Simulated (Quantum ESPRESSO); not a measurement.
# CaC₂: zone-centre modes as displacements

CaC₂ in the trigonal space group R3̄m; a = 3.820 Å and c = 11.686 Å. Drawn are three of the zone-centre modes. The arrows give direction and relative size of each atom's displacement. Modes computed with PBEsol in Quantum ESPRESSO (a plane-wave cutoff of 1007 eV and 6 × 6 × 6 k-points), at the computed lattice constants.

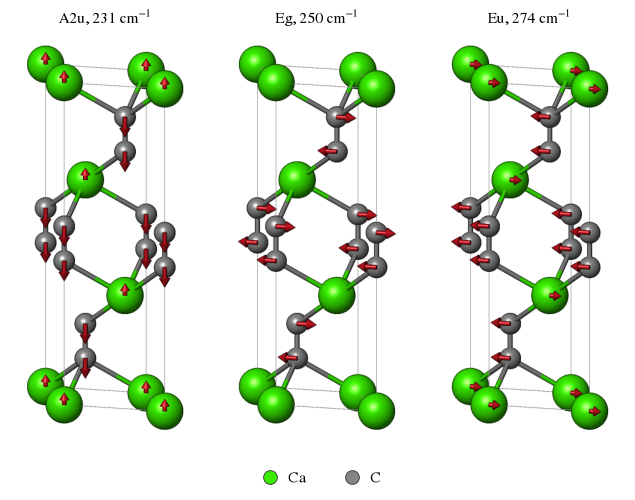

- The A2u mode at 231 cm⁻¹: C has 63 % of the kinetic energy.
- The Eg mode at 250 cm⁻¹ is twofold, so the motion can also point elsewhere; in it the Ca atom stays at rest and the C atoms move. It absorbs no infrared light.
- The Eu mode at 274 cm⁻¹ is twofold, so the motion can also point elsewhere; in it C has 63 % of the kinetic energy. It absorbs infrared light.
- For polar vibrations these are the transverse frequencies; the longitudinal partner, which the crystal's own electric field lifts, lies higher.

The structure is taken as given: this run doesn't tell whether it is the form that the compound takes at room conditions.

Wall times in the study that this comes from, which may hold more runs than are used here (PBEsol, CaC2, 3 atoms, k-mesh 6×6×6, cutoff 74 Ry), on shared hosts:

| program | run | hardware | wall time |
| --- | --- | --- | --- |
| Quantum ESPRESSO's pw.x | SCF | 4 MPI ranks of Intel Xeon 6975P-C (Granite Rapids) | 8.1 s |
| Quantum ESPRESSO's ph.x | phonons by linear response | 4 MPI ranks of Intel Xeon 6975P-C (Granite Rapids) | 2.6 min |
| Quantum ESPRESSO's dynmat.x | zone-centre modes, IR and Raman | 1 thread of Intel Xeon 6975P-C (Granite Rapids) | 0.72 s |

Each time is that of one step. Some steps read the files of earlier runs, which need not all be listed here.

[This study's Quantum ESPRESSO runs used version 7.5.]
